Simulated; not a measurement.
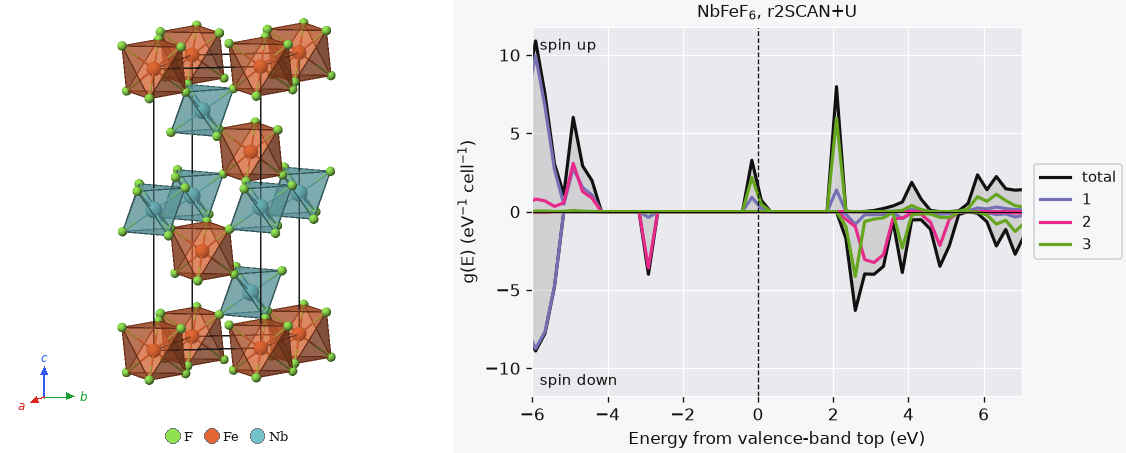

Density of states, beside the structure. Energies are counted from the top of the valence band. The partial curves are projected on Löwdin-orthogonalised atomic shells. Spin-down states are drawn negative.

System: NbFeF₆, space group R-3, 8 atoms in the cell; a = 5.65 Å, b = 5.65 Å, c = 5.65 Å, α = 57.02°, β = 57.02°, γ = 57.02°.

DFT with r2SCAN, PAW plane waves, Ueff = 4.74 eV on Fe d; Ueff = 2.61 eV on Nb d, spin-polarised, 4×4×4 k mesh, Fermi-Dirac smearing of 0.1 eV.

The numbered curves are projections. Which is which? The candidates: F 2p, Fe 3d, Nb 4d.

1 is F 2p; 2 is Fe 3d; 3 is Nb 4d.

Metal or insulator, going by the density of states?

There is a gap; over the k points computed it is 2.01 eV.

Gaps of Fe, Co and Ni magnets come out somewhat low on these PAW datasets. This magnetic state lies 3 meV an atom above the lowest one found. The run kept no symmetry, so the electronic state (orbital or magnetic order) can be less symmetric than the lattice. The cell is at 9 GPa in this functional.

Cost: the run behind this (8 atoms in its input) took 2.6 min of wall time on one thread (processor not recorded). The program was a development build.
